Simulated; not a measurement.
**Rb2SiF6 (Fm-3m): V_Rb, q = +1**

One charge state (+1) of a vacancy in Rb2SiF6 (Fm-3m), run in a cell of 36 host atoms with 1 Rb taken out.

Main program and level: unnamed code; plane-wave PAW DFT, PBEsol; relaxation and single points of a defect supercell at fixed charge in a uniform background.

### Step 1. Set-up

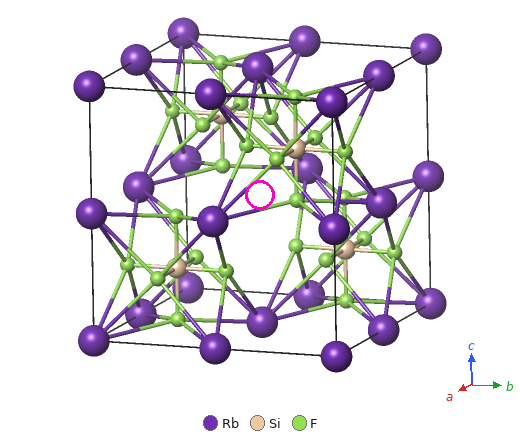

The starting structure, seen slightly off an axis (rubidium purple, silicon light orange, fluorine green). A ring marks the centre wherever it is empty. Bonds to atoms that aren't drawn are left out. Some periodic images of atoms are drawn too.

The cell holds 35 atoms: 7 Rb, 4 Si and 24 F. Its edges and angles: a = 8.419 Å, b = 8.419 Å, c = 8.419 Å, α = 90.0°, β = 90.0°, γ = 90.0°. It derives from Rb2SiF6 (space group Fm-3m). Nearest the centre at fractional (0.750, 0.250, 0.250): F31 at 3.00 Å, F30 at 3.00 Å, F35 at 3.00 Å, F34 at 3.00 Å, F24 at 3.00 Å, F19 at 3.00 Å, F14 at 3.00 Å, F16 at 3.00 Å. The cell carries charge +1.

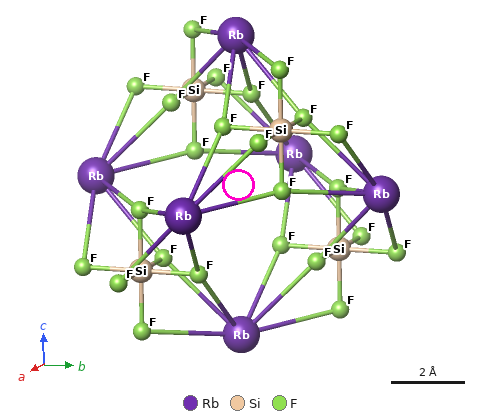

The atoms within 5 Å of the centre. A ring marks the centre wherever it is empty.

The host's dielectric constants go in as inputs: 1.95 for the electrons alone, 5.55 with the ions, computed on the host (DFPT, PBEsol).

The cell's shortest repeat is 8.4 Å.

### Step 2. Relaxing the atoms, PBEsol

Each atom starts 0.05 Å or so off its site in a random direction: a symmetric start keeps its symmetry, and would miss off-centre moves and Jahn–Teller distortions. Forces are taken at the zone centre alone. The cell holds 1 electron fewer than the neutral one, with a uniform background that keeps it neutral on the whole.

A first try with fixed occupations did not converge (60 cycles in all, 6.7 s). This run has a Fermi–Dirac width of 0.01 eV.

The input, qp1.relax_smeared/input.yaml:

```yaml
crystal:
  lattice:
    - [8.41925555, 0.0, 0.0]
    - [0.0, 8.41925555, 0.0]
    - [0.0, 0.0, 8.41925555]
  atoms:
    - { symbol: Rb, position: [0.25, 0.25, 0.75] }
    - { symbol: Rb, position: [0.25, 0.75, 0.25] }
    - { symbol: Rb, position: [0.75, 0.75, 0.75] }
    - { symbol: Rb, position: [0.25, 0.25, 0.25] }
    - { symbol: Rb, position: [0.25, 0.75, 0.75] }
    - { symbol: Rb, position: [0.75, 0.25, 0.75] }
    - { symbol: Rb, position: [0.75, 0.75, 0.25] }
    - { symbol: Si, position: [0.0, 0.0, 0.0] }
    - { symbol: Si, position: [0.0, 0.5, 0.5] }
    - { symbol: Si, position: [0.5, 0.0, 0.5] }
    - { symbol: Si, position: [0.5, 0.5, 0.0] }
    - { symbol: F, position: [0.0, 0.29734427, 0.5] }
    - { symbol: F, position: [0.0, 0.79734427, 0.0] }
    - { symbol: F, position: [0.5, 0.29734427, 0.0] }
    - { symbol: F, position: [0.5, 0.79734427, 0.5] }
    - { symbol: F, position: [0.0, 0.0, 0.20265573] }
    - { symbol: F, position: [0.0, 0.5, 0.70265573] }
    - { symbol: F, position: [0.5, 0.0, 0.70265573] }
    - { symbol: F, position: [0.5, 0.5, 0.20265573] }
    - { symbol: F, position: [0.0, 0.0, 0.79734427] }
    - { symbol: F, position: [0.0, 0.5, 0.29734427] }
    - { symbol: F, position: [0.5, 0.0, 0.29734427] }
    - { symbol: F, position: [0.5, 0.5, 0.79734427] }
    - { symbol: F, position: [0.0, 0.20265573, 0.0] }
    - { symbol: F, position: [0.0, 0.70265573, 0.5] }
    - { symbol: F, position: [0.5, 0.20265573, 0.5] }
    - { symbol: F, position: [0.5, 0.70265573, 0.0] }
    - { symbol: F, position: [0.29734427, 0.0, 0.5] }
    - { symbol: F, position: [0.29734427, 0.5, 0.0] }
    - { symbol: F, position: [0.79734427, 0.0, 0.0] }
    - { symbol: F, position: [0.79734427, 0.5, 0.5] }
    - { symbol: F, position: [0.20265573, 0.0, 0.0] }
    - { symbol: F, position: [0.20265573, 0.5, 0.5] }
    - { symbol: F, position: [0.70265573, 0.0, 0.5] }
    - { symbol: F, position: [0.70265573, 0.5, 0.0] }
  host:
    repeats: [1, 1, 1]
    atoms:
      - { symbol: Rb, position: [0.25, 0.25, 0.75] }
      - { symbol: Rb, position: [0.25, 0.75, 0.25] }
      # ... 34 more atoms of the perfect host
total_charge: 1
basis:
  ecutwfc: 420
  xc_grid: 2
hamiltonian:
  xc: pbesol
  pseudopotentials: { kind: paw, paw: { folder: soft_1 }, xc_functional: pbe }
kpoints:
  mp_grid: { grid: [1, 1, 1] }
scf:
  occupations: { method: fermi_dirac, width: 0.01 }
  max_iter: 60
output:
  forces: true
  charged_corrections:
    epsilon: 1.95
    static_epsilon: 5.55
    defect_position: [0.75, 0.25, 0.25]
relax:
  f_tol: 0.02
  max_steps: 80
  random_displacement: { amplitude: 0.05, seed: 6719 }
checkpoint:
  write: "../qp1.relax_smeared.run"
  compress: false
  write_wavefunctions: true
  write_every: 100000
```

Started as:

```console
dft run input.yaml --threads 4 --pin off --max-ram 15073MiB --backend cpu --events-out ev --progress --plain --runs-dir out
```

Numbers of over 12 decimals in the logs are rounded to 6 here.

The program printed:

```text
[... repeated set-up lines and file paths are left out, and long positions are rounded to six places ...]
Engine: dft, aarch64-unknown-linux-gnu
Pseudopotentials: kind: paw
Pseudopotential: Rb, paw, valence charge 9, recommended cutoff 420 eV (normal), soft_1/Rb.paw
Pseudopotential: Si, paw, valence charge 4, recommended cutoff 420 eV (normal), soft_1/Si.paw
Pseudopotential: F, paw, valence charge 7, recommended cutoff 420 eV (normal), soft_1/F.paw
Functional definition: PBEsol
  exchange = pbesol_x
  correlation = pbesol_c
Crystal: 35 atoms, lattice volume = 596.789 Å³
Basis set: ecut = 420 eV, 11633 PW (Γ), exchange–correlation on 120×120×120 points (8 copies of the dense FFT grid, shifted against one another)
Bands: 158, of which v1, the nominal top of the filled ones, is band 123 counted from 1 (122 counted from 0)
Symmetry: 1 space group operations
k-points: 1
Non-local potential: Rb, projectors of the file, l = 0: 3, l = 1: 2, l = 2: 2
Non-local potential: Si, projectors of the file, l = 0: 2, l = 1: 2, l = 2: 1
Non-local potential: F, projectors of the file, l = 0: 2, l = 1: 2, l = 2: 1
PAW form: soft (Blöchl's): semilocal exchange-correlation on the pseudo side does not see the compensation charge
PAW frozen core: Rb, regenerated for the run's functional, and the local potential with it (the file was generated under x = pbe(κ = 0.804, μ = 0.219515), c = pbe(β = 0.066725))
PAW frozen core: Si, regenerated for the run's functional, and the local potential with it (the file was generated under x = pbe(κ = 0.804, μ = 0.219515), c = pbe(β = 0.066725))
PAW frozen core: F, regenerated for the run's functional, and the local potential with it (the file was generated under x = pbe(κ = 0.804, μ = 0.219515), c = pbe(β = 0.066725))
PAW one-centre angular grid: Rb, 110 points (default); XC on 64 Gauss nodes
PAW one-centre angular grid: Si, 110 points (default); XC on 64 Gauss nodes
PAW one-centre angular grid: F, 110 points (default); XC on 64 Gauss nodes
Initial density: superposition of atomic densities (chi_scale 0.1, normalization cell, long waves kept (reshape's long-wave potential 0.38 eV rms))
Initial wavefunctions: pseudopotential atomic-orbital guess
Functional: x = pbesol(κ = 0.804, μ = 0.123457), c = pbesol(β = 0.046)
SCF iter   1: F=—  HF=-44276.769764 eV  |F-HF|=—  |Δ(HF+E_count)|=         —  Δρ=7.58e-2  dr2=5.11e1  ethr=3.10e-3  ⟨swp⟩=7.0  Hψ=738  notcnv=0  defer=21
preconditioner: auto → LDOS  [metal: Δε(μ)=0.011 eV  Ē_g=15.615 eV  σ=0.010 eV  W_gap=0.27  n_scr=122 (ndim 8)  ℏωp=23.2 eV  f_vac=0.119  D(μ)=93.07/eV (n_scr^D=1502)  β→1.0]
SCF iter   2: F=—  HF=-44258.392039 eV  |F-HF|=—  |Δ(HF+E_count)|=    1.84e1  Δρ=5.58e-2  dr2=1.55e1  ethr=3.10e-3  ⟨swp⟩=8.0  Hψ=402  notcnv=0  defer=29
SCF iter   3: F=—  HF=-44256.136695 eV  |F-HF|=—  |Δ(HF+E_count)|=    2.26e0  Δρ=3.29e-2  dr2=7.05e0  ethr=3.10e-3  ⟨swp⟩=6.0  Hψ=316  notcnv=0  defer=30
SCF iter   4: F=—  HF=-44256.265252 eV  |F-HF|=—  |Δ(HF+E_count)|=   1.29e-1  Δρ=5.03e-2  dr2=1.40e1  ethr=2.87e-3  ⟨swp⟩=3.0  Hψ=187  notcnv=0  defer=30
SCF iter   5: F=—  HF=-44256.166919 eV  |F-HF|=—  |Δ(HF+E_count)|=   9.83e-2  Δρ=2.80e-2  dr2=4.16e0  ethr=2.87e-3  ⟨swp⟩=2.0  Hψ=186  notcnv=0  defer=30
SCF iter   6: F=—  HF=-44256.088402 eV  |F-HF|=—  |Δ(HF+E_count)|=   7.85e-2  Δρ=1.77e-2  dr2=1.90e0  ethr=1.69e-3  ⟨swp⟩=2.0  Hψ=132  notcnv=0  defer=30
SCF iter   7: F=—  HF=-44256.157274 eV  |F-HF|=—  |Δ(HF+E_count)|=   6.89e-2  Δρ=2.69e-2  dr2=4.36e0  ethr=7.71e-4  ⟨swp⟩=2.0  Hψ=186  notcnv=0  defer=30  recentre
SCF iter   8: F=—  HF=-44256.129035 eV  |F-HF|=—  |Δ(HF+E_count)|=   2.82e-2  Δρ=3.00e-2  dr2=5.25e0  ethr=7.71e-4  ⟨swp⟩=4.0  Hψ=136  notcnv=0  defer=30
SCF iter   9: F=—  HF=-44256.053342 eV  |F-HF|=—  |Δ(HF+E_count)|=   7.57e-2  Δρ=1.57e-2  dr2=1.51e0  ethr=7.71e-4  ⟨swp⟩=2.0  Hψ=132  notcnv=0  defer=30
SCF iter  10: F=—  HF=-44256.052353 eV  |F-HF|=—  |Δ(HF+E_count)|=   9.90e-4  Δρ=1.44e-2  dr2=1.47e0  ethr=6.15e-4  ⟨swp⟩=2.0  Hψ=186  notcnv=0  defer=30
SCF iter  11: F=—  HF=-44256.051154 eV  |F-HF|=—  |Δ(HF+E_count)|=   1.20e-3  Δρ=1.38e-2  dr2=1.48e0  ethr=5.97e-4  ⟨swp⟩=2.0  Hψ=132  notcnv=0  defer=30
SCF iter  12: F=—  HF=-44256.042794 eV  |F-HF|=—  |Δ(HF+E_count)|=   8.36e-3  Δρ=1.20e-2  dr2=9.32e-1  ethr=5.97e-4  ⟨swp⟩=2.0  Hψ=132  notcnv=0  defer=30
SCF iter  13: F=—  HF=-44256.023948 eV  |F-HF|=—  |Δ(HF+E_count)|=   1.88e-2  Δρ=1.02e-2  dr2=4.87e-1  ethr=3.79e-4  ⟨swp⟩=2.0  Hψ=132  notcnv=0  defer=30
SCF iter  14: F=—  HF=-44256.020341 eV  |F-HF|=—  |Δ(HF+E_count)|=   3.61e-3  Δρ=7.73e-3  dr2=4.63e-1  ethr=1.98e-4  ⟨swp⟩=2.0  Hψ=132  notcnv=0  defer=30
SCF iter  15: F=—  HF=-44256.019487 eV  |F-HF|=—  |Δ(HF+E_count)|=   8.54e-4  Δρ=7.83e-3  dr2=4.85e-1  ethr=1.88e-4  ⟨swp⟩=2.0  Hψ=132  notcnv=0  defer=30
SCF iter  16: F=—  HF=-44256.013315 eV  |F-HF|=—  |Δ(HF+E_count)|=   6.17e-3  Δρ=6.06e-3  dr2=2.60e-1  ethr=1.88e-4  ⟨swp⟩=2.0  Hψ=132  notcnv=0  defer=30
SCF iter  17: F=—  HF=-44256.010763 eV  |F-HF|=—  |Δ(HF+E_count)|=   2.55e-3  Δρ=4.14e-3  dr2=9.95e-2  ethr=1.06e-4  ⟨swp⟩=2.0  Hψ=132  notcnv=0  defer=30
SCF iter  18: F=—  HF=-44256.016446 eV  |F-HF|=—  |Δ(HF+E_count)|=   5.68e-3  Δρ=3.86e-3  dr2=8.91e-2  ethr=4.04e-5  ⟨swp⟩=6.0  Hψ=136  notcnv=0  defer=30
SCF iter  19: F=—  HF=-44256.018291 eV  |F-HF|=—  |Δ(HF+E_count)|=   1.84e-3  Δρ=3.30e-3  dr2=7.02e-2  ethr=3.62e-5  ⟨swp⟩=2.0  Hψ=132  notcnv=0  defer=30
SCF iter  20: F=—  HF=-44256.018792 eV  |F-HF|=—  |Δ(HF+E_count)|=   5.02e-4  Δρ=3.17e-3  dr2=6.73e-2  ethr=2.86e-5  ⟨swp⟩=2.0  Hψ=132  notcnv=0  defer=30
SCF iter  21: F=—  HF=-44256.017665 eV  |F-HF|=—  |Δ(HF+E_count)|=   1.13e-3  Δρ=2.72e-3  dr2=5.49e-2  ethr=2.74e-5  ⟨swp⟩=4.0  Hψ=134  notcnv=0  defer=30
SCF iter  22: F=—  HF=-44256.015170 eV  |F-HF|=—  |Δ(HF+E_count)|=   2.50e-3  Δρ=1.87e-3  dr2=2.55e-2  ethr=2.23e-5  ⟨swp⟩=2.0  Hψ=132  notcnv=0  defer=30
SCF iter  23: F=—  HF=-44256.016292 eV  |F-HF|=—  |Δ(HF+E_count)|=   1.12e-3  Δρ=1.75e-3  dr2=2.38e-2  ethr=1.04e-5  ⟨swp⟩=4.0  Hψ=134  notcnv=0  defer=30
SCF iter  24: F=—  HF=-44256.016685 eV  |F-HF|=—  |Δ(HF+E_count)|=   3.93e-4  Δρ=1.43e-3  dr2=1.47e-2  ethr=9.67e-6  ⟨swp⟩=2.0  Hψ=132  notcnv=0  defer=30
SCF iter  25: F=—  HF=-44256.017361 eV  |F-HF|=—  |Δ(HF+E_count)|=   6.76e-4  Δρ=1.71e-3  dr2=1.87e-2  ethr=5.99e-6  ⟨swp⟩=2.0  Hψ=132  notcnv=0  defer=30
SCF iter  26: F=—  HF=-44256.017141 eV  |F-HF|=—  |Δ(HF+E_count)|=   2.20e-4  Δρ=1.29e-3  dr2=1.10e-2  ethr=5.99e-6  ⟨swp⟩=2.0  Hψ=132  notcnv=0  defer=30
[...]
SCF iter  30: F=—  HF=-44256.497929 eV  |F-HF|=—  |Δ(HF+E_count)|=   1.03e-7  Δρ=9.99e-6  dr2=8.09e-7  ethr=6.38e-10  ⟨swp⟩=1.0  Hψ=133  notcnv=0  defer=25
SCF iter  31: F=—  HF=-44256.497929 eV  |F-HF|=—  |Δ(HF+E_count)|=   9.25e-9  Δρ=9.16e-6  dr2=5.95e-7  ethr=3.29e-10  ⟨swp⟩=1.0  Hψ=133  notcnv=0  defer=25
SCF iter  32: F=—  HF=-44256.497929 eV  |F-HF|=—  |Δ(HF+E_count)|=  5.97e-10  Δρ=7.15e-6  dr2=3.16e-7  ethr=2.42e-10  ⟨swp⟩=1.0  Hψ=133  notcnv=0  defer=25
SCF iter  33: F=—  HF=-44256.497929 eV  |F-HF|=—  |Δ(HF+E_count)|=   5.54e-9  Δρ=6.08e-6  dr2=2.49e-7  ethr=1.28e-10  ⟨swp⟩=1.0  Hψ=133  notcnv=0  defer=25
SCF iter  34: F=—  HF=-44256.497929 eV  |F-HF|=—  |Δ(HF+E_count)|=  2.91e-10  Δρ=4.21e-6  dr2=1.38e-7  ethr=1.01e-10  ⟨swp⟩=1.0  Hψ=133  notcnv=0  defer=25
SCF iter  35: F=—  HF=-44256.497929 eV  |F-HF|=—  |Δ(HF+E_count)|=   1.94e-9  Δρ=3.84e-6  dr2=1.15e-7  ethr=4.07e-11  ⟨swp⟩=3.0  Hψ=361  notcnv=0
SCF iter  36: F=-44256.497929 eV  HF=-44256.497929 eV  |F-HF|=4.85e-8  |Δ(HF+E_count)|=   1.53e-9  Δρ=3.27e-6  dr2=6.90e-8  ethr=4.07e-11  ⟨swp⟩=3.0  Hψ=288  notcnv=0
SCF 5 converged in 36 iterations: F = -44256.497929 eV  dr2 = 6.90e-8
relax step   5: F+E_penalty+E_count = -44256.49792920 eV  Δ(F+E_penalty+E_count) = -5.862e-4 eV  max|allowed force component| = 1.392e-3 eV/Å  Δτ_max = 0.0097 Å  (36 SCF iters, accepted)
NSCF: frozen V_eff on 1 k-points
the band table was solved once a step of the walk had ended and its energy, with any forces and stress, was formed, with the checks that follow a solve (779 applications of the Hamiltonian). They found nothing against the state; [...]
SCF converged after 36 iterations
Free energy (F): -44256.497929 eV
Harris-Foulkes:  -44256.497929 eV  (|F-HF|=4.85e-8)
Internal energy: -44256.447168 eV  (E = F + TS)
E sigma→0 (E₀):  -44256.472549 eV
Entropy (-TS):   -0.050761 eV (-1.450 meV/atom)
Fermi energy:    -0.190128 eV
--- Per-component energies (eV) ---
  E_band       = -1844.749381
  E_kinetic    = 6201.288437
  E_local      = -22432.599237  (includes V_loc(G=0)·N_el)
  E_nonlocal   = 3498.168697
  E_hartree    = 8185.450831
  E_xc         = -2906.312994
  E_vxc        = -3444.862436  (∫ρ·V_xc dr)
  E_paw        = -24758.441172  (= ΣΔE_a)
  E_vpaw       = -2037.666897  (= ΣTr[D̂ρ^β])
  E_aug_tail   = 0.016634  (compensation charges beyond the density's cutoff)
  E_ewald      = -12046.028930
  E_core_change = 2.010566  (= ΣΔE_core)
  E_smearing   = -0.050761  (= −TS)
  E_closure    = 0.000000  (closes the sum)
  E_deformation_potential = 10.974119  (in the stress; not in F)
  Σ components = -44256.497929   (vs F -44256.497929, Δ=0.00e0)
--- Forces (eV/Å), atoms counted from 1 ---
  atom   1  Rb     0.00048539     0.00016250     0.00012762
  atom   2  Rb    -0.00004105     0.00010106     0.00003112
  atom   3  Rb     0.00020596    -0.00017688     0.00035780
  atom   4  Rb     0.00031227     0.00010265    -0.00013411
  atom   5  Rb    -0.00003465    -0.00001894     0.00032194
  atom   6  Rb    -0.00010153    -0.00013349     0.00011382
  atom   7  Rb     0.00014011    -0.00004618    -0.00010798
  atom   8  Si     0.00060042    -0.00024289    -0.00139149
  atom   9  Si     0.00122370     0.00094561     0.00044785
  atom  10  Si    -0.00075177    -0.00131540     0.00018964
  atom  11  Si    -0.00032908     0.00063579    -0.00098013
  atom  12  F      0.00044253    -0.00004451    -0.00009072
  atom  13  F     -0.00070397     0.00081556     0.00037169
  atom  14  F     -0.00003542    -0.00081073     0.00085551
  atom  15  F      0.00037543     0.00002230    -0.00069416
  atom  16  F     -0.00074843     0.00068335    -0.00054858
  atom  17  F     -0.00009429    -0.00073047    -0.00042626
  atom  18  F      0.00065250    -0.00003378    -0.00004247
  atom  19  F     -0.00008411    -0.00010670     0.00038246
  atom  20  F     -0.00074998     0.00072973     0.00110709
  atom  21  F     -0.00000821    -0.00012864    -0.00024380
  atom  22  F      0.00026653     0.00004961    -0.00080587
  atom  23  F     -0.00002706    -0.00062356     0.00017814
  atom  24  F     -0.00045062     0.00083666    -0.00017728
  atom  25  F     -0.00057267    -0.00071026    -0.00032478
  atom  26  F      0.00074967    -0.00005305    -0.00007075
  atom  27  F      0.00007564     0.00044010     0.00042926
  atom  28  F      0.00043871     0.00029055    -0.00019085
  atom  29  F      0.00004115    -0.00032956     0.00041048
  atom  30  F     -0.00073447     0.00044963     0.00000554
  atom  31  F      0.00031465    -0.00035096    -0.00006461
  atom  32  F     -0.00041077     0.00024206     0.00009992
  atom  33  F     -0.00014191    -0.00027976     0.00003205
  atom  34  F     -0.00019772    -0.00002762    -0.00012698
  atom  35  F      0.00000374    -0.00029492     0.00098944
  max |Σ_I F_I| component: 1.11e-4 eV/Å
--- Charged-cell corrections in eV (Makov–Payne, q = +1.000 e, ε = 5.550) ---
  F (periodic)     = -44256.497929  (uncorrected; the corrections below are reported, never added to it)
  E_corr1          = +0.437180  (monopole, q²α_M/2εL)
  F Makov-Payne    = -44256.060749  (F + E_corr1; no measured alignment; for a localised charge, not one spread in a band: unchecked)
  no potential alignment in this run, which stands beside a crystal: run the host's input off dft write-host-input, and read the two finished runs by dft place-levels (neither reads a slab, a wire or a sheet, whose cell leaves a vacuum)
--- Band table (eV) ---
  k-point 0: bands = ["-22.2573", "-22.0194", "-22.0192", "-21.9466", [... 150 left out ...] "12.8685", "13.0272", "13.0273", "13.0275"]
--- Relaxed structure (5 steps of the walk, 5 accepted, 0 SCFs on fresh bases) ---
  F+E_penalty+E_count = -44256.49792920 eV   max|allowed force component| = 1.392e-3 eV/Å
  atoms:
    - { symbol: Rb, position: [0.249323, 0.250502, 0.749963] }
    - { symbol: Rb, position: [0.249550, 0.750379, 0.250019] }
    - { symbol: Rb, position: [0.749425, 0.750587, 0.749918] }
    - { symbol: Rb, position: [0.249384, 0.250493, 0.249955] }
    - { symbol: Rb, position: [0.249478, 0.750441, 0.749869] }
    - { symbol: Rb, position: [0.749488, 0.250451, 0.750073] }
    - { symbol: Rb, position: [0.749391, 0.750570, 0.249979] }
    - { symbol: Si, position: [0.001924, -0.002027, -0.002285] }
    - { symbol: Si, position: [0.001602, 0.502810, 0.502249] }
    - { symbol: Si, position: [0.497081, -0.001671, 0.502319] }
    - { symbol: Si, position: [0.497183, 0.502798, -0.002435] }
    - { symbol: F, position: [0.004552, 0.302421, 0.505328] }
    - { symbol: F, position: [0.003442, 0.794765, -0.003841] }
    - { symbol: F, position: [0.494145, 0.302413, -0.005555] }
    - { symbol: F, position: [0.495662, 0.795106, 0.503837] }
    - { symbol: F, position: [0.005002, -0.005134, 0.198110] }
    - { symbol: F, position: [0.003130, 0.504337, 0.705465] }
    - { symbol: F, position: [0.495560, -0.003145, 0.705530] }
    - { symbol: F, position: [0.494192, 0.505782, 0.197953] }
    - { symbol: F, position: [0.003385, -0.003452, 0.794490] }
    - { symbol: F, position: [0.004634, 0.505834, 0.301861] }
    - { symbol: F, position: [0.494055, -0.004754, 0.301933] }
    - { symbol: F, position: [0.495645, 0.504356, 0.794350] }
    - { symbol: F, position: [0.004933, 0.198366, -0.005270] }
    - { symbol: F, position: [0.003210, 0.706028, 0.503715] }
    - { symbol: F, position: [0.493946, 0.198715, 0.505343] }
    - { symbol: F, position: [0.495683, 0.706010, -0.003866] }
    - { symbol: F, position: [0.293863, -0.003250, 0.503779] }
    - { symbol: F, position: [0.293968, 0.504278, -0.003877] }
    - { symbol: F, position: [0.801535, -0.005093, -0.005305] }
    - { symbol: F, position: [0.801216, 0.505964, 0.505323] }
    - { symbol: F, position: [0.205133, -0.003470, -0.003805] }
    - { symbol: F, position: [0.204825, 0.504201, 0.503709] }
    - { symbol: F, position: [0.697472, -0.004652, 0.505388] }
    - { symbol: F, position: [0.697575, 0.505864, -0.005547] }
```

Wall time 27 s (4 threads of Arm Neoverse V2, shared host); peak memory 0.64 GiB.

(Continued in part 2 of 2.)

[Logs are printed without paths, hosts, clocks, repeated set-up lines and the standing remarks that a program may print on its own settings, such as how far it seeks lower states.]

[Hosts, paths, dates, database ids (printed as entryN), source tags and the programs' standing remarks are cut or masked in the printed files.]

[A defect's name tells the site on which it was built; relaxed atoms can leave that site.]

[For some hosts the program warned that the k-mesh of the response run may be too coarse for force constants and the static dielectric constant; such warnings are not shown here.]
